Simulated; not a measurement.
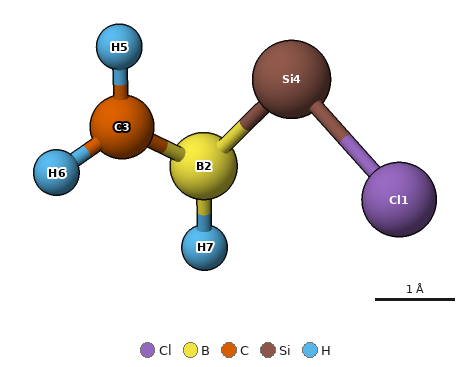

**Figure 1.** The structure (ball-and-stick view, seen at a tilt; atoms are numbered from 1 in the order of the input). Bond lengths as drawn: B–C 1.47 Å, B–H 1.20 Å, B–Si 1.94 Å, Cl–Si 2.23 Å and C–H 1.09 to 1.10 Å.

**CH3BClSi (charge −1): single-point calculation**

System: CH3BClSi, charge −1.
Method: RKS r2SCAN-D4/def2-TZVPPD.

The geometry comes from this level: PBE0-D4/def2-TZVPD.

## Log
```
Functional definition: r2SCAN
  name "r2SCAN"
  cite "Furness, Kaplan, Ning, Perdew & Sun, J. Phys. Chem. Lett. 11, 8208 (2020) doi:10.1021/acs.jpclett.0c02405"
  cite "Furness, Kaplan, Ning, Perdew & Sun, J. Phys. Chem. Lett. 11, 9248 (2020) doi:10.1021/acs.jpclett.0c03077"
  parent r2scan
  parameter k0 = 0.174
  parameter k1 = 0.065
  parameter a1 = 4.9479
  exchange = r2scan_x(k0 = k0, k1 = k1, a1 = a1)
  correlation = r2scan_c
1145 factors; their error is unknown
mean field evaluation 1: about -22154.5710 eV, gradient 5.0e1 eV
mean field evaluation 2: about -22103.9377 eV, gradient 1.2e2 eV
mean field evaluation 4: about -22161.4490 eV, gradient 9.4e0 eV
mean field evaluation 8: about -22161.7560 eV, gradient 2.3e-1 eV
mean field evaluation 16: about -22161.7284 eV, gradient 2.0e-3 eV
mean field -22161.72837821 eV, -814.4284961402 hartree, gradient 8.3e-5 eV, S^2 0.000000; 0 other end points of the search recorded, 0 dependent functions left out
reference -22161.72839746 eV, -814.4284968477 hartree; 23, 23 occupied and 201, 201 virtual orbitals, 1145 factors
Total energy: -22161.77405640 eV, -814.4301747828 hartree
```

This output came from the following input.

## Input file
```yaml
crystal:
  periodic: [false, false, false]
  atoms:
    - {symbol: Cl, position_ang: [-2.751725, -0.722585, 0.474943]}
    - {symbol: B, position_ang: [0.002529, 0.407550, -0.750288]}
    - {symbol: C, position_ang: [0.985932, 0.041449, 0.276519]}
    - {symbol: Si, position_ang: [-0.734873, -1.323017, -0.270543]}
    - {symbol: H, position_ang: [1.375307, -0.974835, 0.427500]}
    - {symbol: H, position_ang: [1.423885, 0.723921, 1.011466]}
    - {symbol: H, position_ang: [-0.338127, 1.511718, -1.075996]}
basis:
  gaussian: {orbitals: "def2-TZVPPD.json"}
total_charge: -1
hamiltonian: {xc: r2scan, dispersion: d4}
```

Run as:
```bash
dft run in.yaml --threads 2 --pin off --events-out ev --progress --plain --max-ram 4352MiB
```

## Results in brief

- outcome: converged
- total energy: −22161.7741 eV
- mean-field energy: −22161.7284 eV
- dispersion energy: −0.0457 eV
- SCF solution under orbital rotations: stable
- hardware: 2 threads of Intel Xeon @ 2.50GHz, 31 GiB of memory available, shared host
- wall time: 8 s (CPU time 15 s)
- peak memory: 0.3 GiB
